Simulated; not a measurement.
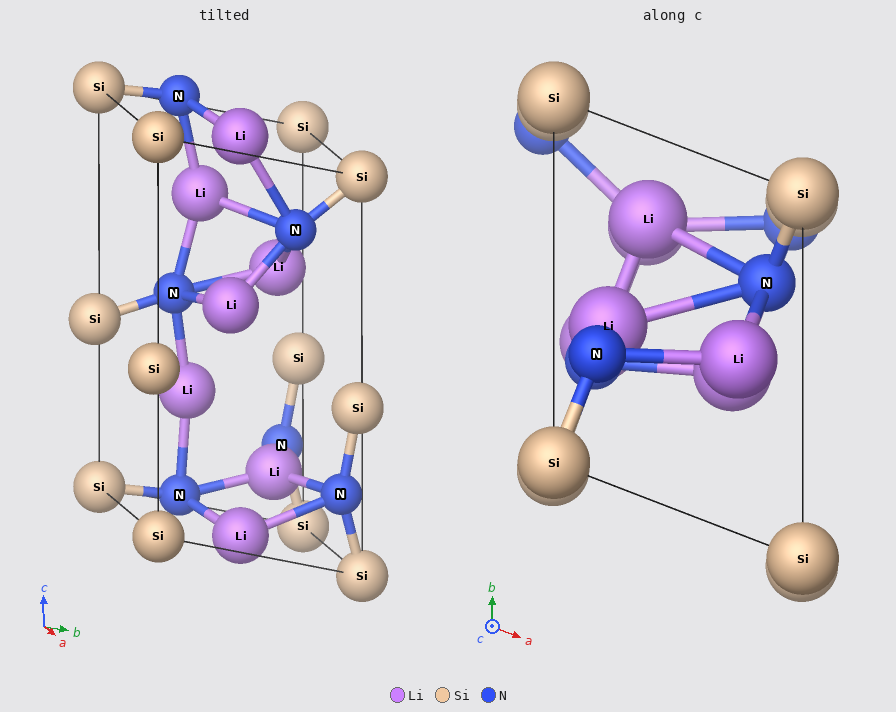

This ball-and-stick model is shown slightly off an axis and along the c axis. The wireframe shows the unit cell.

Li3SiN2, a = 3.74 Å, b = 5.39 Å, c = 8.09 Å, α = 108.43°, β = 90.20°, γ = 109.88°.

Theory: DFT PBE, scalar-relativistic, plane waves, PAW. Numerical settings: plane-wave cutoff 420 eV, 8×6×4 k-mesh, Gaussian smearing of 0.02 eV, no spin polarisation.

**Is it conducting or gapped at this level?**

A semiconductor at this level, with a gap of 0.70 eV on the k-mesh (the true edges may lie between mesh points, so the gap can be somewhat smaller).

Origin of the cell: a structure type filled with these elements by a generator (whether the compound takes this form wasn't checked). Earlier steps of the study, as a rule a relaxation of our own, may have changed the cell and positions, so they can lie some per cent off the listed ones. A calculation with the program used it as input.

Run time: the run behind this (12 atoms in its input, 3 SCF iterations) took 73 s of wall time on one thread of Arm Neoverse V1, with a peak memory of 0.58 GiB. The host was shared, and the program was a development build.
